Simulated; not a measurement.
# LaP: a single-point run

Wanted: a converged single-point run for LaP, and a check of what comes out. The structure is shown as the input types it.

Method: density functional or hybrid calculation with the settings of its input, plane waves (as first typed).

### Step 1. The starting structure

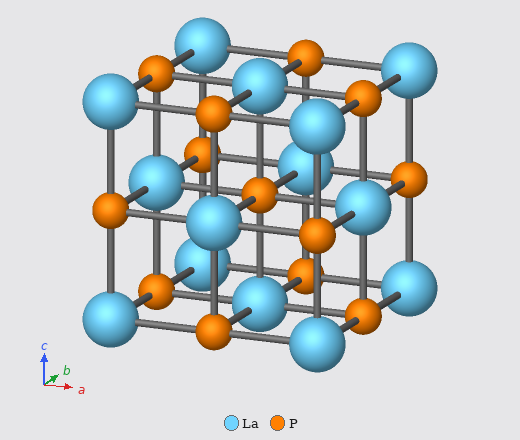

The starting structure, seen slightly off an axis (lanthanum blue, phosphorus orange). Atoms on the faces are drawn again on the opposite ones. The cell drawn here is the conventional one, which holds 4 of the cells typed in the input.

Structure file:

```cif
data_structure
_symmetry_space_group_name_H-M 'Fm-3m'
_symmetry_Int_Tables_number 225
_cell_length_a 6.0749
_cell_length_b 6.0749
_cell_length_c 6.0749
_cell_angle_alpha 90.000
_cell_angle_beta 90.000
_cell_angle_gamma 90.000
_cell_volume 224.19
loop_
_atom_site_label
_atom_site_type_symbol
_atom_site_symmetry_multiplicity
_atom_site_Wyckoff_symbol
_atom_site_fract_x
_atom_site_fract_y
_atom_site_fract_z
_atom_site_occupancy
La1 La 4 a 0.00000 0.00000 0.00000 1
P1 P 4 b 0.50000 0.00000 0.00000 1
```

### Step 2. Running it

input.yaml

```yaml
crystal:
  lattice:
    - [0.0, 3.0374387279, 3.0374387279]
    - [3.0374387279, 0.0, 3.0374387279]
    - [3.0374387279, 3.0374387279, 0.0]
  atoms:
    - { symbol: La, position: [0.0, 0.0, 0.0] }
    - { symbol: P, position: [0.5, 0.5, 0.5] }
kpoints:
  mp_grid: { grid: [6, 6, 6] }
hamiltonian:
  xc: pbe
scf:
  occupations: { method: fermi_dirac, width: 0.02 }
  n_extra_bands: 4
  max_iter: 1
output:
  forces: true
  stress: true
  eigenvalues: true
```

Run with:

```console
dft run input.yaml --threads 4 --pin off --max-ram 3686MiB --backend cpu --events-out ev --progress --plain --runs-dir out
```

What happens when this is run?

After 1 cycle the loop was ended unconverged. The density residual dr2 stood at 9.0e-4 eV (threshold 1.0e-7). Its numbers are not properties of the system.

The suspect setting: scf.max_iter is 1. The cap on SCF cycles is too low for this system: the loop was cut off before the input and output densities agreed.

Remedy: delete scf.max_iter (the default then holds).

Run time: the run behind this (2 atoms in its input, one SCF iteration) lasted 0.17 s of wall time on 4 threads (processor not recorded). The program was a development build.
